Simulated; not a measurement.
**Single-point calculation of NaW4Si8**

- system: NaW4Si8 (slab, 13 atoms in the cell)
- method: DFT, PBEsol, plane waves, PAW, no spin polarisation

The structure derives from an entry of the Crystallography Open Database. Figures and captions count atoms from 1; the log counts them from 0 in places.

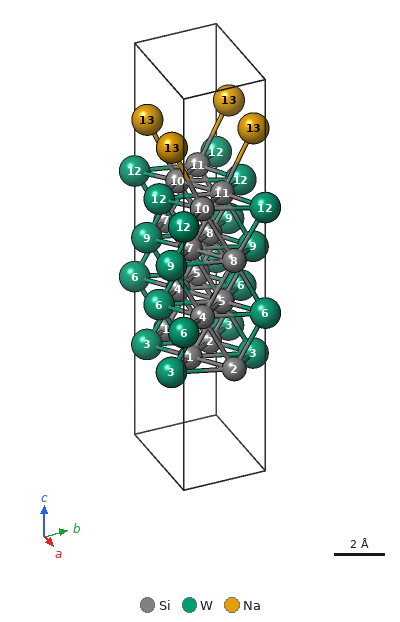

Fig. 1: The structure (ball-and-stick view of the 2 × 1 repeat of the cell, with the vacuum cut short, seen slightly off an axis; atoms are numbered from 1 in the order of the input).

## Input file
```yaml
crystal:
  lattice:
    - [4.5290183143, 0.0, 0.0]
    - [-2.2645091571, 3.9078662643, 0.0]
    - [0.0, 0.0, 25.7935274714]
  atoms:
    - { symbol: Si, position: [0.1655010549, 0.3310021098, 0.3295400371] }
    - { symbol: Si, position: [0.8344989451, 0.6689978902, 0.3295400371] }
    - { symbol: W, position: [0.5, 0.0, 0.3295400371] }
    - { symbol: Si, position: [0.6655010549, 0.3310021098, 0.417333735] }
    - { symbol: Si, position: [0.3344989451, 0.6689978902, 0.417333735] }
    - { symbol: W, position: [0.0, 0.0, 0.417333735] }
    - { symbol: Si, position: [0.1657293519, 0.3314587037, 0.5059339244] }
    - { symbol: Si, position: [0.8343906872, 0.6687813743, 0.5058993099] }
    - { symbol: W, position: [0.5000201284, 4.02568e-05, 0.5034852078] }
    - { symbol: Si, position: [0.6641744181, 0.3283488362, 0.5933212568] }
    - { symbol: Si, position: [0.3362464433, 0.6724928866, 0.593578877] }
    - { symbol: W, position: [0.0001351662, 0.0002703324, 0.5893639394] }
    - { symbol: Na, position: [0.5023486351, 1.0046972703, 0.6955444792] }
  symmetry: { detect: false }
basis:
  ecutwfc: 420
kpoints:
  mp_grid: { grid: [7, 7, 1] }
hamiltonian:
  xc: pbesol
scf:
  occupations: { method: gaussian, width: 0.1 }
output:
  forces: true
  eigenvalues: true
efield:
  axis: 3
  dipole_correction: true
  ramp_width: 0.04
```

Hardware: 1 thread of Intel Xeon (Sapphire Rapids), 64 GiB of memory available, shared host.

Command:
```bash
dft run input.yaml --threads 1 --pin off --max-ram 2560MiB --backend cpu --events-out ev --progress --plain --runs-dir out
```

## The program's output
```
Engine: dft, x86_64-unknown-linux-gnu
Pseudopotentials: kind: paw
Pseudopotential: Si, paw, valence charge 4, recommended cutoff 420 eV (normal), Si.paw
Pseudopotential: W, paw, valence charge 14, recommended cutoff 420 eV (normal), W.paw
Pseudopotential: Na, paw, valence charge 9, recommended cutoff 420 eV (normal), Na.paw
Functional definition: PBEsol
  exchange = pbesol_x
  correlation = pbesol_c
Crystal: 13 atoms, lattice volume = 456.514 Å³
Basis set: ecut = 420 eV, 8917 PW (Γ), exchange–correlation on 64×64×360 points (8 copies of the dense FFT grid, shifted against one another)
Bands: 62, of which v1, the nominal top of the filled ones, is band 49 counted from 1 (48 counted from 0)
Symmetry: 1 space group operations
k-points: 25 of 49 (time reversal used)
Non-local potential: Si, projectors of the file, l = 0: 2, l = 1: 2, l = 2: 2
Non-local potential: W, projectors of the file, l = 0: 3, l = 1: 2, l = 2: 2, l = 3: 1
Non-local potential: Na, projectors of the file, l = 0: 3, l = 1: 2, l = 2: 1
PAW form: soft (Blöchl's): semilocal exchange-correlation on the pseudo side does not see the compensation charge
PAW frozen core: Si, regenerated for the run's functional, and the local potential with it (the file was generated under x = pbe(κ = 0.804, μ = 0.2195149727645171), c = pbe(β = 0.06672455060314922))
PAW frozen core: W, regenerated for the run's functional, and the local potential with it (the file was generated under x = pbe(κ = 0.804, μ = 0.2195149727645171), c = pbe(β = 0.06672455060314922))
PAW frozen core: Na, regenerated for the run's functional, and the local potential with it (the file was generated under x = pbe(κ = 0.804, μ = 0.2195149727645171), c = pbe(β = 0.06672455060314922))
PAW one-centre angular grid: Si, 110 points (default); XC on 64 Gauss nodes
PAW one-centre angular grid: W, 590 points (default); XC on 64 Gauss nodes
PAW one-centre angular grid: Na, 110 points (default); XC on 64 Gauss nodes
Initial density: superposition of atomic densities (neutral atoms: chi_scale 0, normalization atom), corrected by the library's trained network
Initial wavefunctions: pseudopotential atomic-orbital guess
Functional: x = pbesol(κ = 0.804, μ = 0.12345679012345678), c = pbesol(β = 0.046)
SCF iter   1: F=—  HF=-47474.324702 eV  |F-HF|=—  |Δ(HF+E_count)|=         —  Δρ=7.42e-3  dr2=2.72e0  ethr=1.77e-3  p=0.184 e·Å  D=7.28e-2 V/Å  ΔV_dip=-1.88 eV  dr2_dipole=8.65e-1  V_vac-E_F(+/−)=2.65/4.52 eV  ⟨swp⟩=12.4  Hψ=9530  notcnv=0
efield: sawtooth ramp at fractional position 0.9925 (placed from the atoms, in the widest stretch of the axis that holds none; the zero of the levels goes with the place), width 0.0400; the density the first Hamiltonian is built on has a dipole p = 0.184 e·Å; the dipole correction subtracts the counter field D = 7.28e-2 V/Å, which shifts the + side's vacuum level by -1.88 eV against the − side's; the planar-averaged density in the ramp window peaks in size at 4.3e-5 e/Å³
preconditioner: auto → LDOS  [metal: Δε(μ)=0.083 eV  Ē_g=6.787 eV  σ=0.100 eV  W_gap=0.44  n_scr=82 (ndim 8)  ℏωp=13.1 eV  f_vac=0.517  D(μ)=4.84/eV (n_scr^D=10)  β→1.0]
SCF iter   2: F=—  HF=-47474.348900 eV  |F-HF|=—  |Δ(HF+E_count)|=   2.42e-2  Δρ=7.42e-3  dr2=3.98e0  ethr=1.77e-3  p=0.121 e·Å  D=4.78e-2 V/Å  ΔV_dip=-1.23 eV  dr2_dipole=8.39e-1  V_vac-E_F(+/−)=2.54/3.77 eV  ⟨swp⟩=3.3  Hψ=2537  notcnv=0  defer=180
SCF iter   3: F=—  HF=-47474.163050 eV  |F-HF|=—  |Δ(HF+E_count)|=   1.86e-1  Δρ=1.38e-3  dr2=2.87e-2  ethr=1.77e-3  p=0.165 e·Å  D=6.55e-2 V/Å  ΔV_dip=-1.69 eV  dr2_dipole=4.21e-3  V_vac-E_F(+/−)=2.58/4.27 eV  ⟨swp⟩=2.6  Hψ=1913  notcnv=0  defer=180
SCF iter   4: F=—  HF=-47474.166344 eV  |F-HF|=—  |Δ(HF+E_count)|=   3.29e-3  Δρ=6.06e-4  dr2=3.82e-3  ethr=2.96e-5  p=0.165 e·Å  D=6.53e-2 V/Å  ΔV_dip=-1.68 eV  dr2_dipole=4.46e-5  V_vac-E_F(+/−)=2.54/4.22 eV  ⟨swp⟩=2.2  Hψ=2275  notcnv=0  defer=155
SCF iter   5: F=—  HF=-47474.165861 eV  |F-HF|=—  |Δ(HF+E_count)|=   4.83e-4  Δρ=2.39e-4  dr2=1.70e-3  ethr=3.94e-6  p=0.166 e·Å  D=6.60e-2 V/Å  ΔV_dip=-1.70 eV  dr2_dipole=3.32e-4  V_vac-E_F(+/−)=2.52/4.23 eV  ⟨swp⟩=2.6  Hψ=2471  notcnv=0  defer=155
SCF iter   6: F=—  HF=-47474.165814 eV  |F-HF|=—  |Δ(HF+E_count)|=   4.69e-5  Δρ=1.01e-4  dr2=2.60e-4  ethr=1.75e-6  p=0.168 e·Å  D=6.66e-2 V/Å  ΔV_dip=-1.72 eV  dr2_dipole=5.29e-8  V_vac-E_F(+/−)=2.51/4.23 eV  ⟨swp⟩=2.0  Hψ=1841  notcnv=0  defer=155
SCF iter   7: F=—  HF=-47474.165800 eV  |F-HF|=—  |Δ(HF+E_count)|=   1.40e-5  Δρ=4.20e-5  dr2=3.52e-5  ethr=2.68e-7  p=0.169 e·Å  D=6.70e-2 V/Å  ΔV_dip=-1.73 eV  dr2_dipole=2.12e-6  V_vac-E_F(+/−)=2.50/4.23 eV  ⟨swp⟩=2.0  Hψ=1980  notcnv=0  defer=155
SCF iter   8: F=—  HF=-47474.166016 eV  |F-HF|=—  |Δ(HF+E_count)|=   2.16e-4  Δρ=2.72e-5  dr2=1.36e-5  ethr=3.63e-8  p=0.170 e·Å  D=6.74e-2 V/Å  ΔV_dip=-1.74 eV  dr2_dipole=6.29e-7  V_vac-E_F(+/−)=2.49/4.23 eV  ⟨swp⟩=2.7  Hψ=2650  notcnv=0  defer=154
SCF iter   9: F=—  HF=-47474.166015 eV  |F-HF|=—  |Δ(HF+E_count)|=   9.72e-7  Δρ=1.43e-5  dr2=2.14e-6  ethr=1.41e-8  p=0.171 e·Å  D=6.76e-2 V/Å  ΔV_dip=-1.74 eV  dr2_dipole=3.24e-9  V_vac-E_F(+/−)=2.49/4.23 eV  ⟨swp⟩=2.3  Hψ=2208  notcnv=0  defer=154
SCF iter  10: F=—  HF=-47474.166016 eV  |F-HF|=—  |Δ(HF+E_count)|=   5.08e-7  Δρ=5.17e-6  dr2=3.51e-7  ethr=2.21e-9  p=0.171 e·Å  D=6.77e-2 V/Å  ΔV_dip=-1.75 eV  dr2_dipole=4.11e-9  V_vac-E_F(+/−)=2.48/4.23 eV  ⟨swp⟩=2.3  Hψ=2026  notcnv=0  defer=154
SCF iter  11: F=-47474.166016 eV  HF=-47474.166016 eV  |F-HF|=3.63e-8  |Δ(HF+E_count)|=   1.02e-7  Δρ=2.18e-6  dr2=6.57e-8  ethr=1.03e-10  p=0.171 e·Å  D=6.78e-2 V/Å  ΔV_dip=-1.75 eV  dr2_dipole=3.53e-10  V_vac-E_F(+/−)=2.48/4.23 eV  ⟨swp⟩=20.1  Hψ=9035  notcnv=0
SCF 1 converged in 11 iterations: F = -47474.166016 eV  dr2 = 6.57e-8
  greatest PAW one-centre occupation: 1.000 electrons in one spin orbital (limit 2), on the W atom at site 5 (counted from 0), in its partial waves of l = 0
```

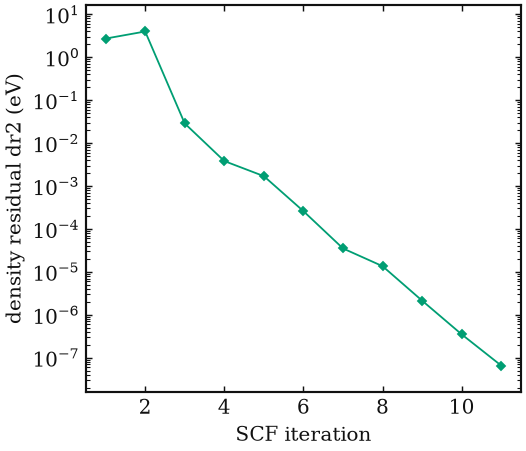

Fig. 2: Convergence of the self-consistent field: density residual dr2 against the SCF iteration. The residual falls almost steadily, with no more than small rises.

```
SCF converged after 11 iterations
Free energy (F): -47474.166016 eV
Harris-Foulkes:  -47474.166016 eV  (|F-HF|=3.63e-8)
Internal energy: -47474.121312 eV  (E = F + TS)
E sigma→0 (E₀):  -47474.143664 eV
Entropy (-TS):   -0.044704 eV (-3.439 meV/atom)
Fermi energy:    4.040085 eV
Dipole field:    D = 0.067782 V/Å  (p = 0.171005 e·Å, saw-weighted, corrected)
Work function:   Φ+ = 2.4834 eV   Φ− = 4.2318 eV
Levels:          The Fermi level and band energies are counted from a zero that moves with the ramp; work functions are not
--- Per-component energies (eV) ---
  E_band       = -1611.232257
  E_kinetic    = 2274.951229
  E_local      = -79741.232202  (includes V_loc(G=0)·N_el)
  E_nonlocal   = 331.821641
  E_hartree    = 38740.826555
  E_xc         = -1547.933730
  E_vxc        = -1393.739749  (∫ρ·V_xc dr)
  E_paw        = -37990.261860  (= ΣΔE_a)
  E_vpaw       = -569.803823  (= ΣTr[D̂ρ^β])
  E_aug_tail   = -0.000283  (compensation charges beyond the density's cutoff)
  E_efield     = 0.005796  (sawtooth field / dipole correction)
  E_vefield    = 5.135394  (∫n·V_field dr)
  E_ewald      = 30456.507196
  E_core_change = 1.194348  (= ΣΔE_core)
  E_smearing   = -0.044704  (= −TS)
  E_closure    = -0.000000  (closes the sum)
  Σ components = -47474.166016   (vs F -47474.166016, Δ=0.00e0)
--- Forces (eV/Å), atoms counted from 1 ---
  atom   1  Si     0.00000088    -0.26118988    -0.38745115
  atom   2  Si    -0.00000064     0.26167989    -0.38625001
  atom   3  W     -0.00000026    -0.00024127     1.84413681
  atom   4  Si    -0.00000022    -0.13044745    -0.51228243
  atom   5  Si     0.00000014     0.13128630    -0.51452175
  atom   6  W      0.00000013     0.00134576    -0.04242943
  atom   7  Si     0.00000059    -0.00747816    -0.00089330
  atom   8  Si    -0.00000061     0.01193997     0.00050539
  atom   9  W      0.00000001     0.00104136    -0.00053505
  atom  10  Si    -0.00000123    -0.00123678     0.00031552
  atom  11  Si     0.00000126    -0.00112355    -0.00430836
  atom  12  W     -0.00000003    -0.00397274     0.00310365
  atom  13  Na     0.00000002    -0.00160373     0.00052498
  max |Σ_I F_I| component: 8.51e-5 eV/Å
--- Band table (eV; the first three rows and the last of 25) ---
  k-point 0: bands = ["-69.4501", "-69.3863", "-69.3750", "-69.0977", "-48.7807", "-33.8767", "-33.8727", "-33.7984", "-33.7506", "-33.7430", "-33.7261", "-33.6821", "-33.6579", "-33.5784", "-33.4720", "-33.4318", "-33.3668", "-20.8750", "-20.8691", "-20.8369", "-9.3125", "-8.1764", "-6.6063", "-5.3995", "-2.3720", "-2.1732", "-1.6980", "-1.5141", "-1.4577", "-1.0633", "-1.0020", "-0.8383", "-0.2728", "-0.1580", "-0.1271", "0.5684", "1.0604", "1.1537", "1.1754", "1.6097", "1.7162", "1.8350", "2.1419", "2.2627", "2.7037", "3.8453", "4.1436", "4.3459", "4.5105", "4.6462", "4.6638", "4.6767", "4.7628", "6.2438", "7.0620", "7.2747", "7.5114", "7.6015", "7.8030", "7.8096", "7.9109", "8.0399"]
  k-point 1: bands = ["-69.4500", "-69.3863", "-69.3750", "-69.0977", "-48.7807", "-33.8764", "-33.8731", "-33.7983", "-33.7509", "-33.7451", "-33.7262", "-33.6835", "-33.6582", "-33.5799", "-33.4719", "-33.4322", "-33.3684", "-20.8755", "-20.8690", "-20.8370", "-9.0837", "-7.9639", "-6.4099", "-5.2556", "-3.0446", "-2.6783", "-2.3628", "-2.2299", "-1.9913", "-1.3468", "-0.6614", "-0.0984", "0.0763", "0.4404", "0.8074", "1.1448", "1.1924", "1.2550", "1.4837", "1.5185", "1.6197", "1.7075", "1.9921", "2.1435", "2.9661", "3.7328", "3.8895", "4.0310", "4.1144", "4.1469", "4.3389", "4.3989", "4.8214", "6.1893", "6.4382", "6.9861", "7.1507", "7.2914", "7.4280", "7.5170", "7.6293", "7.9264"]
  k-point 2: bands = ["-69.4500", "-69.3863", "-69.3749", "-69.0977", "-48.7807", "-33.8755", "-33.8741", "-33.7980", "-33.7517", "-33.7500", "-33.7263", "-33.6866", "-33.6589", "-33.5833", "-33.4718", "-33.4329", "-33.3719", "-20.8768", "-20.8689", "-20.8374", "-8.4245", "-7.3585", "-5.8579", "-4.9637", "-4.4608", "-3.7661", "-3.3368", "-2.7953", "-1.8569", "-1.0788", "-0.9909", "-0.0107", "0.3739", "0.4376", "0.7796", "1.3364", "1.4145", "1.7455", "1.8085", "1.8571", "1.9561", "2.0473", "2.0597", "2.3537", "3.0033", "3.1574", "3.5385", "3.5979", "3.7846", "4.2140", "4.7974", "4.8643", "5.1720", "5.3058", "5.8631", "6.2160", "6.4281", "6.6796", "6.9368", "7.2040", "7.6252", "7.9684"]
  k-point 24: bands = ["-69.4495", "-69.3865", "-69.3751", "-69.0977", "-48.7806", "-33.9104", "-33.8792", "-33.7989", "-33.7500", "-33.7431", "-33.7206", "-33.6868", "-33.6511", "-33.5818", "-33.4652", "-33.4329", "-33.3700", "-20.8760", "-20.8687", "-20.8391", "-7.8436", "-6.7458", "-5.5824", "-5.2239", "-4.7360", "-4.3921", "-3.4085", "-2.1182", "-2.0706", "-2.0265", "-0.7547", "-0.7144", "-0.0633", "0.1536", "0.6790", "0.7460", "1.3130", "1.3937", "1.6431", "1.8449", "1.8698", "1.9594", "2.2034", "2.2734", "3.0368", "3.2268", "3.5801", "3.6879", "3.8052", "4.4758", "5.2488", "5.5746", "5.8267", "6.0517", "6.6357", "6.7752", "7.0730", "7.2178", "7.3774", "7.5584", "7.8369", "7.8854"]
```

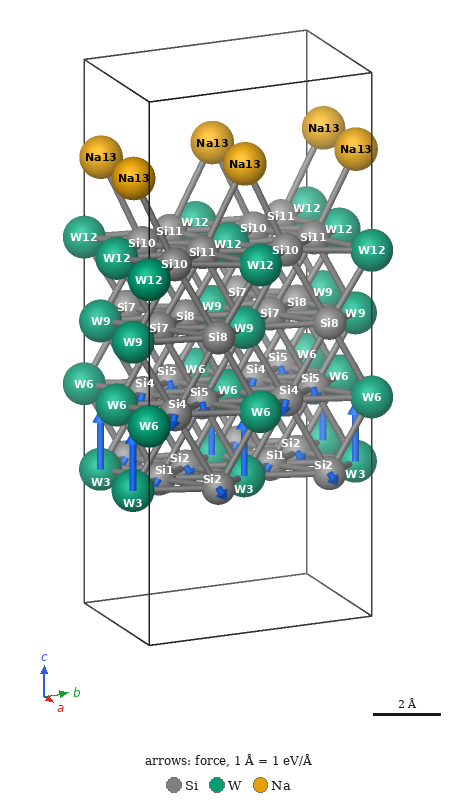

Fig. 3: Forces on the atoms as blue arrows (ball-and-stick view of the 2 × 2 repeat of the cell, with the vacuum cut short, seen slightly off an axis; atoms are numbered from 1 in the order of the input); the smallest are left out. The largest act on W3 (1.84 eV/Å). The geometry is not a stationary point of this energy.

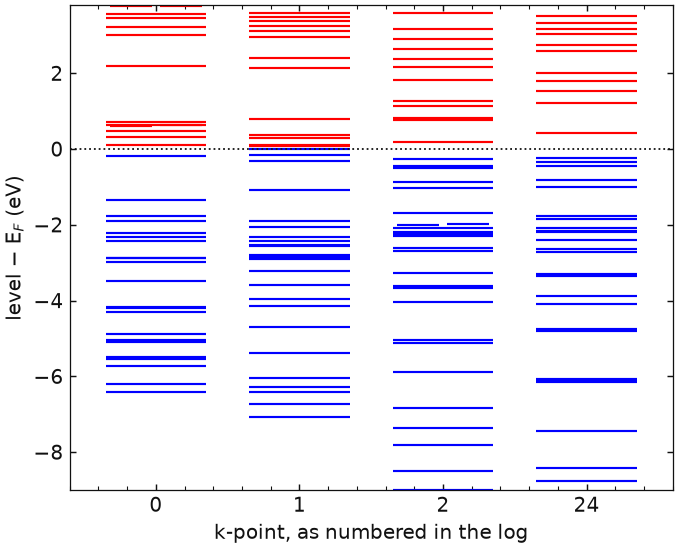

Fig. 4: Kohn–Sham levels near the Fermi level (dotted) at the few k-points that the log prints; levels within 0.02 eV of each other stand side by side. The system is metallic on the full mesh.

## Key numbers

```json
{"quantity": "outcome", "value": "converged"}
{"quantity": "electrons treated", "value": "97"}
{"quantity": "free energy", "value": "−47474.1660 eV"}
{"quantity": "Fermi energy", "value": "4.040 eV"}
{"quantity": "gap on the k-point mesh", "value": "none (metallic)"}
{"quantity": "largest force (length of the vector)", "value": "1.844 eV/Å"}
{"quantity": "wall time", "value": "60 s"}
{"quantity": "peak memory", "value": "0.92 GiB"}
```

## Remarks

Settings chosen away from the usual ones: crystal.symmetry set to {"detect": false}. Spin–orbit coupling is left out, which matters for W.
